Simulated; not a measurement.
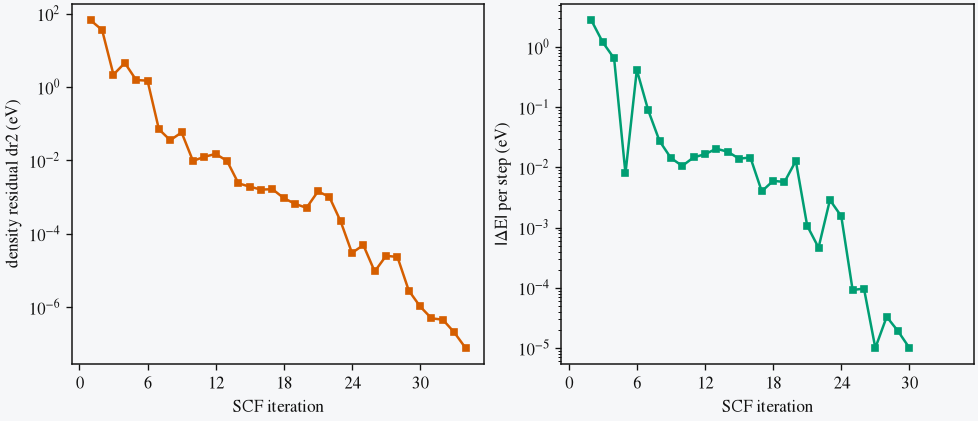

The plot shows the SCF iterations of a calculation: density residual dr2, step-to-step change of the Harris–Foulkes energy. Energy differences below 3 × 10⁻⁶ eV aren't drawn.

Mo₄N (slab, 5 atoms in the cell), run with an electronic-structure code.

```
crystal:
  lattice:
    - [2.7100592319, 0.0, 0.0]
    - [-0.9033530773, 2.5550683471, 0.0]
    - [0.0, 0.0, 25.6382622909]
  atoms:
    - { symbol: Mo, position: [0.5, 0.5, 0.3315357299] }
    - { symbol: Mo, position: [0.0, 0.0, 0.417842441] }
    - { symbol: Mo, position: [0.5, 0.5, 0.5041718993] }
    - { symbol: Mo, position: [0.0, 0.0, 0.5867100328] }
    - { symbol: "N", position: [0.0, 0.5, 0.6357089692] }
basis:
  ecutwfc: 420
kpoints:
  mp_grid: { grid: [11, 11, 1] }
hamiltonian:
  xc: pbesol
  hubbard: { sites: [{ species: Mo, l: d, u_eff: 8.0 }], double_counting: fll }
scf:
  occupations: { method: gaussian, width: 0.1 }
output:
  forces: true
  eigenvalues: true
efield:
  axis: 3
  dipole_correction: true
  ramp_width: 0.04
```

Command:
```bash
dft run input.yaml --threads 1 --pin off --max-ram 2560MiB --backend cpu --events-out ev --progress --plain --runs-dir out
```

Question: Was self-consistency reached?

Answer: The run converged; it took 34 iterations. The residual falls unevenly and jumps up by a factor of two or more 3 times on the way down.

Question: What is the residual at the start and at the end?

Answer: It starts near 70 and ends near 8 × 10⁻⁸ eV.

Time and hardware: the run behind this (5 atoms in its input) took 4.5 min (wall time) on one thread of Intel Xeon at 2.5 GHz (Skylake/Cascade Lake), with a peak memory of 0.77 GiB. The host was shared, so the time is rough. The program was a development build.
